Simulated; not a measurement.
# (HZn-mu-OH)2 (Zn₂H₄O₂): trial inputs and their diagnosis

2 inputs were typed for (HZn-mu-OH)2 (Zn₂H₄O₂). Each is run as it stands; the log then has to tell whether the result can be used.

The runs use an electronic-structure code, Gaussian basis; the settings change from run to run.

## Step 1: The relaxed structure

The geometry comes from an earlier relaxation with r2SCAN-D4/def2-SVP; it is a stationary point, not always the lowest conformer.

8 atoms, charge 0, spin multiplicity 1.

Atoms are counted from 1 here; the program's logs count them from 0.

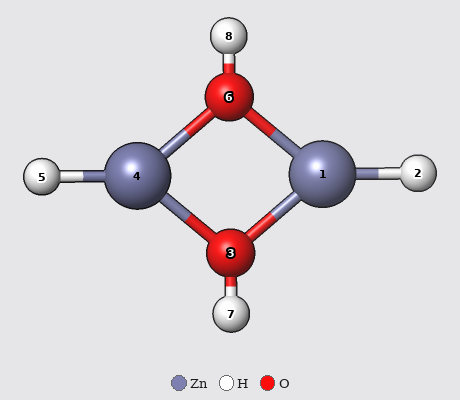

The structure; zinc blue, hydrogen white, oxygen red; atoms are numbered from 1 in the order of the file.

## Step 2: Try 1

in.yaml

```yaml
crystal:
  periodic: [false, false, false]
  atoms:
    - {symbol: Zn, position_ang: [-0.742720, 1.244126, 0.629041]}
    - {symbol: H, position_ang: [-1.425543, 2.543359, 0.733332]}
    - {symbol: O, position_ang: [0.632639, 0.527764, -0.937418]}
    - {symbol: Zn, position_ang: [0.558046, -1.299424, -0.450979]}
    - {symbol: H, position_ang: [1.277415, -2.772773, -0.948024]}
    - {symbol: O, position_ang: [-0.702809, -0.602301, 0.829355]}
    - {symbol: H, position_ang: [1.248668, 1.154236, -1.615214]}
    - {symbol: H, position_ang: [-0.901274, -0.805454, 1.425969]}
basis:
  gaussian: {orbitals: aug-cc-pVDZ}
hamiltonian: {xc: {name: HF}}
scf: {lower_state_search: off}
relax: {f_tol: 0.001, max_steps: 1}
output: {forces: true}
```

The run is started by

```
> dft run in.yaml --threads 4 --pin off --events-out ev --progress --plain --max-ram 3916MiB
```

The log of the run:

```text
Functional definition: HF
  name "HF"
  cite "Fock, Z. Phys. 61, 126 (1930) doi:10.1007/BF01340294"
  parent pbe
  exchange = exact_x
  correlation = 0
these checks for a lower state are left out or cut short: stability, starts, cluster_reference, orbital_swaps, neighbouring_geometries, increment
2175 factors; integrals over basis functions are off by at most 3.1e-4 eV
mean field evaluation 1: about -100882.6012 eV, gradient 5.8e1 eV
mean field evaluation 2: about -100882.6449 eV, gradient 5.8e1 eV
mean field evaluation 4: about -100889.3113 eV, gradient 4.8e0 eV
mean field evaluation 8: about -100889.3865 eV, gradient 6.2e-1 eV
mean field -100889.38728378 eV, -3707.6165973962 hartree, gradient 1.5e-6 eV, S^2 0.000000; 0 other end points of the search recorded, 0 dependent functions left out
the calculation of the forces begins
reference -100889.38728378 eV, -3707.6165973962 hartree; 40, 40 occupied and 160, 160 virtual orbitals, 2175 factors
relax step   1: F+E_penalty+E_count = -100889.38728378 eV  Δ(F+E_penalty+E_count) = +0.000e0 eV  max|allowed force component| = 4.570e1 eV/Å  Δτ_max = 0.0000 Å  (27 SCF iters, accepted)
Error: geometry relaxation did not converge after 1 steps: max|allowed force component| = 4.57e1 eV/Å (threshold 1.0e-3). Raise `relax.max_steps` over both its present limit and 1, loosen `relax.f_tol`, or start from a geometry closer to equilibrium. Where this run's directory can be resumed (`checkpoint.write`), a resume goes on for up to `relax.max_steps` more
```

Wall time 18 s (4 threads of Intel Xeon Platinum 8259CL at 2.50GHz, shared host); peak memory 0.82 GiB.

Diagnosis: The run did not converge. The relaxation is allowed too few steps for its threshold. The start was also shaken off the relaxed geometry, so there is far to go. Fix: raise relax.max_steps.

## Step 3: Try 2

in.yaml

```yaml
crystal:
  periodic: [false, false, false]
  atoms:
    - {symbol: Zn, position_ang: [-0.625706, 1.266098, 0.446439]}
    - {symbol: H, position_ang: [-1.270545, 2.572521, 0.907977]}
    - {symbol: O, position_ang: [0.633160, 0.617613, -0.863990]}
    - {symbol: Zn, position_ang: [0.625701, -1.266098, -0.446543]}
    - {symbol: H, position_ang: [1.272099, -2.572321, -0.906453]}
    - {symbol: O, position_ang: [-0.634348, -0.617804, 0.862911]}
    - {symbol: H, position_ang: [1.126259, 1.097894, -1.534874]}
    - {symbol: H, position_ang: [-1.126610, -1.097914, 1.534533]}
basis:
  gaussian: {orbitals: LANL2DZ, final_grid: {core_spheres: 5, valence_spheres: 4, degree: 11}, nuclear_model: gaussian}
hamiltonian: {xc: {name: revPBE}}
output: {forces: true}
```

Launched as before.

The log of the run:

```text
Error: <dir> can't be read: No such file or directory (os error 2)
```

It took 0.05 s on 4 threads of Intel Xeon Platinum 8259CL at 2.50GHz, shared host.

Diagnosis: The run ended at the input check. It says: «<dir> can't be read: No such file or directory (os error 2)» The program finds no basis under the name given. Remedy: name a listed orbital basis.

## Step 4: How the tries ended

```csv
try,level,ended,cause,time
1,HF/aug-cc-pVDZ,not converged,the relaxation is allowed too few steps for its threshold,18 s
2,revPBE/LANL2DZ,refused,the program finds no basis under the name given,0.05 s
```

**Reading.** 1 not converged, 1 refused. A refusal costs next to no computing time.
